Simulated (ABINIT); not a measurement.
# Rpa calculation, with input and output: Li2S (part 1 of 2)

System: Li2S (Fm-3m, 3 atoms in the cell).
Method: Kohn-Sham DFT of a periodic cell, PBE, PseudoDojo NC SR PBE v0.4 stringent, RPA, no spin polarisation (ABINIT 10.8.3).

The structure derives from an entry of the Crystallography Open Database. The geometry was changed: volume scaled by 0.96.

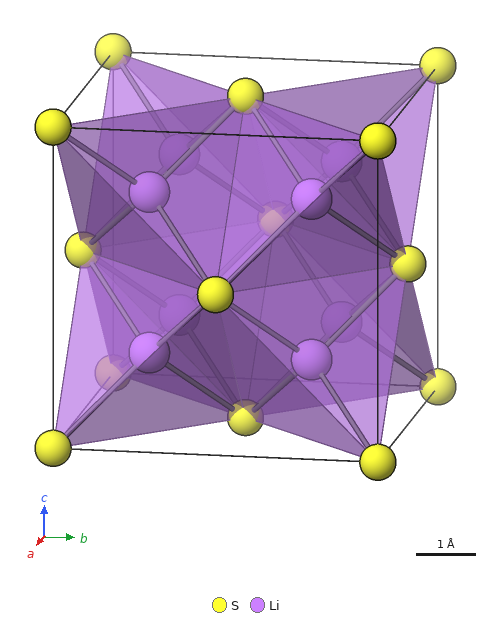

**Figure 1.** The structure as given in the input (polyhedral view of the cell 4 times as large as that of the calculation, set on its symmetry axes, seen slightly off an axis; polyhedra are completed across the faces of the cell).

**Results in brief**

```csv
quantity,value
outcome,converged
space group (tolerance 0.01 Å),Fm-3m (225)
electrons treated,12
gap on the k-point mesh,3.36 eV
hardware,"1 thread of Arm Neoverse V2, 24 GiB of memory available, shared host"
```

**Notes**

Points of doubt noted for this run: k mesh coarse for many body; rpa lacks q0 head.

**Input**
```
# Datasets
ndtset 3

# Pseudopotentials
pp_dirpath "./"
pseudos "S.upf, Li.upf"

# Structure
acell 3.9683625909 3.9683625909 3.9683625909 Angstrom
rprim
     0.0000000000     0.7071067812     0.7071067812
     0.7071067812     0.0000000000     0.7071067812
     0.7071067812     0.7071067812     0.0000000000
ntypat 2
znucl 16 3
natom 3
typat 1 2 2
chkprim 0
chksymtnons 0
tolsym 1.0e-6
xred
            0.0            0.0            0.0
            3/4            3/4            3/4
            1/4            1/4            1/4

# Plane-wave basis
ecut 1197.300995 eV

# k points
kptopt 1
ngkpt 4 4 4
nshiftk 1
shiftk 0.0 0.0 0.0
istwfk *1

# Exchange and correlation
ixc 11

# Bands and occupations
occopt 1

# SCF cycle
nstep 80
diemac 6.0

# Output
iomode 3
prteig 0
prtebands 0

# Dataset 1: ground state
nband1 6
tolvrs1 1.0e-12
prtden1 1
prtwf1 0

# Dataset 2: empty bands at fixed density
iscf2 -2
getden2 1
nband2 176
nbdbuf2 16
tolwfr2 1.0e-12
nstep2 120
prtden2 0

# Dataset 3: screening
optdriver3 3
getwfk3 2
nband3 160
ecuteps3 6.0
ecutwfn3 26.0
inclvkb3 2
gwcalctyp3 1
gwrpacorr3 1
nfreqim3 8
```

Launch command:
```bash
abinit run.abi > log 2>&1
```

**What the program printed**
```
.Version 10.8.3 of ABINIT
 DATASET    1 : space group Fm -3 m (#225); Bravais cF (face-center cubic)
================================================================================
 Values of the parameters that define the memory need for DATASET  1.
     intxc =       0    ionmov =       0      iscf =       7    lmnmax =       6
     lnmax =       6     mgfft =      48  mpssoang =       3    mqgrid =    3001
     natom =       3  nloc_mem =       1    nspden =       1   nspinor =       1
    nsppol =       1      nsym =      48    n1xccc =    2501    ntypat =       2
    occopt =       1   xclevel =       2
       mpw =        4184          nfft =      110592          nkpt =           8
================================================================================
================================================================================

 DATASET    2 : space group Fm -3 m (#225); Bravais cF (face-center cubic)
================================================================================
 Values of the parameters that define the memory need for DATASET  2.
     intxc =       0    ionmov =       0      iscf =      -2    lmnmax =       6
     lnmax =       6     mgfft =      48  mpssoang =       3    mqgrid =    3001
     natom =       3  nloc_mem =       1    nspden =       1   nspinor =       1
    nsppol =       1      nsym =      48    n1xccc =    2501    ntypat =       2
    occopt =       1   xclevel =       2
       mpw =        4184          nfft =      110592          nkpt =           8
================================================================================
================================================================================

 DATASET    3 : space group Fm -3 m (#225); Bravais cF (face-center cubic)
================================================================================
 Values of the parameters that define the memory need for DATASET  3.
     intxc =       0    ionmov =       0      iscf =       7    lmnmax =       6
     lnmax =       6     mgfft =      36  mpssoang =       3    mqgrid =    3001
     natom =       3  nloc_mem =       1    nspden =       1   nspinor =       1
    nsppol =       1      nsym =      48    n1xccc =    2501    ntypat =       2
    occopt =       1   xclevel =       2
       mpw =        1917          nfft =       46656          nkpt =           8
================================================================================
================================================================================

--------------------------------------------------------------------------------
------------- Echo of variables that govern the present computation ------------
--------------------------------------------------------------------------------
 -outvars: echo values of preprocessed input variables --------
            acell      7.4991184651E+00  7.4991184651E+00  7.4991184651E+00 Bohr
              amu      3.20660000E+01  6.94100000E+00
          chkprim           0
      chksymtnons           0
           diemac      6.00000000E+00
             ecut1     4.40000000E+01 Hartree
             ecut2     4.40000000E+01 Hartree
             ecut3     2.60000000E+01 Hartree
          ecuteps1     0.00000000E+00 Hartree
          ecuteps2     0.00000000E+00 Hartree
          ecuteps3     6.00000000E+00 Hartree
          ecutwfn1     0.00000000E+00 Hartree
          ecutwfn2     0.00000000E+00 Hartree
          ecutwfn3     2.60000000E+01 Hartree
           getden1          0
           getden2          1
           getden3          0
           getwfk1          0
           getwfk2          0
           getwfk3          2
        gwcalctyp1          0
        gwcalctyp2          0
        gwcalctyp3          1
        gwrpacorr1          0
        gwrpacorr2          0
        gwrpacorr3          1
             iscf1          7
             iscf2         -2
             iscf3          7
              ixc          11
           jdtset        1    2    3
         kptrlatt        4    0    0      0    4    0      0    0    4
          kptrlen      2.99964739E+01
            natom           3
            nband1          6
            nband2        176
            nband3        160
           nbdbuf1          0
           nbdbuf2         16
           nbdbuf3          0
           ndtset           3
          nfreqim1         -1
          nfreqim2         -1
          nfreqim3          8
            ngfft1         48      48      48
            ngfft2         48      48      48
            ngfft3         36      36      36
             nkpt           8
           npweps1          0
           npweps2          0
           npweps3        181
            nstep1         80
            nstep2        120
            nstep3         80
             nsym          48
           ntypat           2
        optdriver1          0
        optdriver2          0
        optdriver3          3
           prtden1          1
           prtden2          0
           prtden3          1
        prtebands           0
           prteig           0
            prtwf1          0
            prtwf2          1
            prtwf3          1
            rprim      0.0000000000E+00  7.0710678120E-01  7.0710678120E-01
                       7.0710678120E-01  0.0000000000E+00  7.0710678120E-01
                       7.0710678120E-01  7.0710678120E-01  0.0000000000E+00
          spgroup         225
           tolsym      1.00000000E-06
           tolvrs1     1.00000000E-12
           tolvrs2     0.00000000E+00
           tolvrs3     0.00000000E+00
           tolwfr1     0.00000000E+00
           tolwfr2     1.00000000E-12
           tolwfr3     0.00000000E+00
            typat      1  2  2
           xangst      0.0000000000E+00  0.0000000000E+00  0.0000000000E+00
                       4.2090841474E+00  4.2090841474E+00  4.2090841474E+00
                       1.4030280491E+00  1.4030280491E+00  1.4030280491E+00
            xcart      0.0000000000E+00  0.0000000000E+00  0.0000000000E+00
                       7.9540162795E+00  7.9540162795E+00  7.9540162795E+00
                       2.6513387598E+00  2.6513387598E+00  2.6513387598E+00
             xred      0.0000000000E+00  0.0000000000E+00  0.0000000000E+00
                       7.5000000000E-01  7.5000000000E-01  7.5000000000E-01
                       2.5000000000E-01  2.5000000000E-01  2.5000000000E-01
            znucl       16.00000    3.00000

================================================================================

 chkinp: Checking input parameters for consistency, jdtset=   1.

 chkinp: Checking input parameters for consistency, jdtset=   2.

 chkinp: Checking input parameters for consistency, jdtset=   3.

================================================================================
== DATASET  1 ==================================================================

--- !DatasetInfo
iteration_state: {dtset: 1, }
dimensions: {natom: 3, nkpt: 8, mband: 6, nsppol: 1, nspinor: 1, nspden: 1, mpw: 4184, }
cutoff_energies: {ecut:  44.0, pawecutdg:  -1.0, }
electrons: {nelect:   1.20000000E+01, charge:   0.00000000E+00, occopt:   1.00000000E+00, tsmear:   1.00000000E-02, }
meta: {optdriver: 0, ionmov: 0, optcell: 0, iscf: 7, paral_kgb: 0, }
...

 Exchange-correlation functional for the present dataset will be:
  GGA: Perdew-Burke-Ernzerhof functional - ixc=11
  J.P.Perdew, K.Burke, M.Ernzerhof, PRL 77, 3865 (1996)

 Real(R)+Recip(G) space primitive vectors, cartesian coordinates (Bohr,Bohr^-1):
 R(1)=  0.0000000  5.3026775  5.3026775  G(1)= -0.0942920  0.0942920  0.0942920
 R(2)=  5.3026775  0.0000000  5.3026775  G(2)=  0.0942920 -0.0942920  0.0942920
 R(3)=  5.3026775  5.3026775  0.0000000  G(3)=  0.0942920  0.0942920 -0.0942920
 Unit cell volume ucvol=  2.9820550E+02 bohr^3
 Angles (23,13,12)=  6.00000000E+01  6.00000000E+01  6.00000000E+01 degrees

 getcut: wavevector=  0.0000  0.0000  0.0000  ngfft=  48  48  48
         ecut(hartree)=     44.000   => boxcut(ratio)=   2.14358

--- Pseudopotential description ------------------------------------------------
- pspini: atom type   1  psp file is ./S.upf
  16.00000   6.00000  220131                  znucl, zion, pspdat
12 -101130 2 -1 1148                          pspcod,pspxc,lmax,lloc,mmax
     nproj     2     2     2

- pspini: atom type   2  psp file is ./Li.upf
   3.00000   3.00000  171031                  znucl, zion, pspdat
12 -101130 1 -1 1944                          pspcod,pspxc,lmax,lloc,mmax
     nproj     2     2     0

   1.52131891E+02                                ecore*ucvol(ha*bohr**3)
--------------------------------------------------------------------------------

================================================================================

--- !BeginCycle
iteration_state: {dtset: 1, }
solver: {iscf: 7, nstep: 80, nline: 4, wfoptalg: 0, }
tolerances: {tolvrs: 1.00E-12, }
...

     iter   Etot(hartree)      deltaE(h)  residm     vres2
 ETOT  1  -25.736668822844    -2.574E+01 8.024E-02 1.538E+02
 ETOT  2  -25.763937450280    -2.727E-02 7.560E-07 3.971E+01
 ETOT  3  -25.767432637857    -3.495E-03 9.840E-06 1.535E-01
 ETOT  4  -25.767439237210    -6.599E-06 2.129E-07 7.173E-03
 ETOT  5  -25.767439643480    -4.063E-07 7.136E-09 1.031E-03
 ETOT  6  -25.767439672228    -2.875E-08 1.056E-10 1.822E-05
 ETOT  7  -25.767439672923    -6.959E-10 7.286E-12 2.574E-07
 ETOT  8  -25.767439672932    -8.999E-12 4.272E-14 5.045E-10
 ETOT  9  -25.767439672931     1.016E-12 1.709E-16 1.097E-11
 ETOT 10  -25.767439672931     4.263E-14 6.484E-18 1.059E-13

 At SCF step   10       vres2   =  1.06E-13 < tolvrs=  1.00E-12 =>converged.

 Cartesian components of stress tensor (hartree/bohr^3)
  sigma(1 1)= -7.10503963E-05  sigma(3 2)=  0.00000000E+00
  sigma(2 2)= -7.10503963E-05  sigma(3 1)=  0.00000000E+00
  sigma(3 3)= -7.10503963E-05  sigma(2 1)=  0.00000000E+00

--- !ResultsGS
iteration_state: {dtset: 1, }
comment   : Summary of ground state results
lattice_vectors:
- [  0.0000000,   5.3026775,   5.3026775, ]
- [  5.3026775,   0.0000000,   5.3026775, ]
- [  5.3026775,   5.3026775,   0.0000000, ]
lattice_lengths: [   7.49912,    7.49912,    7.49912, ]
lattice_angles: [ 60.000,  60.000,  60.000, ] # degrees, (23, 13, 12)
lattice_volume:   2.9820550E+02
convergence: {deltae:  4.263E-14, res2:  1.059E-13, residm:  6.484E-18, diffor: null, }
etotal    :  -2.57674397E+01
entropy   :   0.00000000E+00
fermie    :   5.29179595E-02
cartesian_stress_tensor: # hartree/bohr^3
- [ -7.10503963E-05,   0.00000000E+00,   0.00000000E+00, ]
- [  0.00000000E+00,  -7.10503963E-05,   0.00000000E+00, ]
- [  0.00000000E+00,   0.00000000E+00,  -7.10503963E-05, ]
pressure_GPa:   2.0904E+00
xred      :
- [  0.0000E+00,   0.0000E+00,   0.0000E+00,  S]
- [  7.5000E-01,   7.5000E-01,   7.5000E-01, Li]
- [  2.5000E-01,   2.5000E-01,   2.5000E-01, Li]
cartesian_forces: # hartree/bohr
- [ -0.00000000E+00,  -0.00000000E+00,  -0.00000000E+00, ]
- [ -0.00000000E+00,  -0.00000000E+00,  -0.00000000E+00, ]
- [ -0.00000000E+00,  -0.00000000E+00,  -0.00000000E+00, ]
force_length_stats: {min:   0.00000000E+00, max:   0.00000000E+00, mean:   0.00000000E+00, }
...

 Integrated electronic density in atomic spheres:
 ------------------------------------------------
 Atom  Sphere_radius  Integrated_density
    1        2.00000          3.98260495
    2        2.00000          2.29099526
    3        2.00000          2.29099526
================================================================================

 ----iterations are completed or convergence reached----

 Mean square residual over all n,k,spin=   23.291E-19; max=  64.839E-19
 reduced coordinates (array xred) for    3 atoms
       0.000000000000      0.000000000000      0.000000000000
       0.750000000000      0.750000000000      0.750000000000
       0.250000000000      0.250000000000      0.250000000000
 rms dE/dt=  0.0000E+00; max dE/dt=  0.0000E+00; dE/dt below (all hartree)
    1       0.000000000000      0.000000000000      0.000000000000
    2       0.000000000000      0.000000000000      0.000000000000
    3       0.000000000000      0.000000000000      0.000000000000

 cartesian coordinates (angstrom) at end:
    1      0.00000000000000     0.00000000000000     0.00000000000000
    2      4.20908414742869     4.20908414742869     4.20908414742869
    3      1.40302804914290     1.40302804914290     1.40302804914290

 cartesian forces (hartree/bohr) at end:
    1     -0.00000000000000    -0.00000000000000    -0.00000000000000
    2     -0.00000000000000    -0.00000000000000    -0.00000000000000
    3     -0.00000000000000    -0.00000000000000    -0.00000000000000
 frms,max,avg= 0.0000000E+00 0.0000000E+00   0.000E+00  0.000E+00  0.000E+00 h/b

 cartesian forces (eV/Angstrom) at end:
    1     -0.00000000000000    -0.00000000000000    -0.00000000000000
    2     -0.00000000000000    -0.00000000000000    -0.00000000000000
    3     -0.00000000000000    -0.00000000000000    -0.00000000000000
 frms,max,avg= 0.0000000E+00 0.0000000E+00   0.000E+00  0.000E+00  0.000E+00 e/A
 length scales=  7.499118465099  7.499118465099  7.499118465099 bohr
              =  3.968362590900  3.968362590900  3.968362590900 angstroms
 Fermi (or HOMO) energy (hartree) =   0.05292   Average Vxc (hartree)=  -0.31757
 Eigenvalues (hartree) for nkpt=   8  k points:
 kpt#   1, nband=  6, wtk=  0.01563, kpt=  0.0000  0.0000  0.0000 (reduced coord)
  -1.56665   -1.56475   -0.35666    0.05292    0.05292    0.05292
 prteigrs : prtvol=0 or 1, do not print more k-points.

--- !EnergyTerms
iteration_state     : {dtset: 1, }
comment             : Components of total free energy in Hartree
kinetic             :  1.53477831505080E+01
hartree             :  4.93163801301886E+00
xc                  : -6.72187083751124E+00
Ewald energy        : -1.53194840042903E+01
psp_core            :  5.10157903084075E-01
local_psp           : -1.76882310424785E+01
non_local_psp       : -6.82743285526235E+00
total_energy        : -2.57674396729314E+01
total_energy_eV     : -7.01167753510152E+02
band_energy         : -6.94236675145055E+00
...

 Cartesian components of stress tensor (hartree/bohr^3)
  sigma(1 1)= -7.10503963E-05  sigma(3 2)=  0.00000000E+00
  sigma(2 2)= -7.10503963E-05  sigma(3 1)=  0.00000000E+00
  sigma(3 3)= -7.10503963E-05  sigma(2 1)=  0.00000000E+00

-Cartesian components of stress tensor (GPa)         [Pressure=  2.0904E+00 GPa]
- sigma(1 1)= -2.09037483E+00  sigma(3 2)=  0.00000000E+00
- sigma(2 2)= -2.09037483E+00  sigma(3 1)=  0.00000000E+00
- sigma(3 3)= -2.09037483E+00  sigma(2 1)=  0.00000000E+00
```
